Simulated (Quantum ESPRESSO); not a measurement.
# Bands of InP along high-symmetry lines

InP in the hexagonal space group P6₃mc, a = 4.168 Å and c = 6.840 Å. The plot shows bands taken from an LDA calculation by Quantum ESPRESSO (a plane-wave cutoff of 1088 eV). Dots are the computed points. Zero is the top of the valence band.

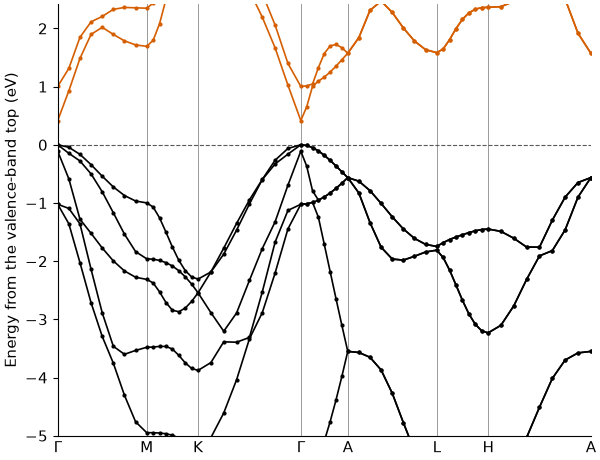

Both band edges lie at Γ on this path. The smallest gap on the path, 0.42 eV, is a vertical one to within 0.01 eV. The run leaves out spin–orbit coupling, which for In splits and shifts bands noticeably.

| point | highest filled (eV) | lowest empty (eV) | difference (eV) |
| --- | --- | --- | --- |
| Γ | 0.00 | 0.42 | 0.42 |
| M | −1.00 | 1.69 | 2.69 |
| K | −2.31 | 2.47 | 4.78 |
| A | −0.56 | 1.57 | 2.14 |
| L | −1.75 | 1.58 | 3.33 |
| H | −1.45 | 2.36 | 3.81 |

Some of these levels lie outside the frame of the plot.

Measured cost of this study's runs, whether or not they are used above (Quantum ESPRESSO's pw.x, LDA, InP, 4 atoms, cutoff 80 Ry), all on 4 MPI ranks of Arm Neoverse V1, shared host:

| run | k-mesh | wall time |
| --- | --- | --- |
| SCF | 6×6×4 | 29 s |
| bands at fixed density | – | 23 s |

Each time is that of one step. Some steps read the files of earlier runs, which need not all be listed here.

[This study's Quantum ESPRESSO runs used version 7.5.]
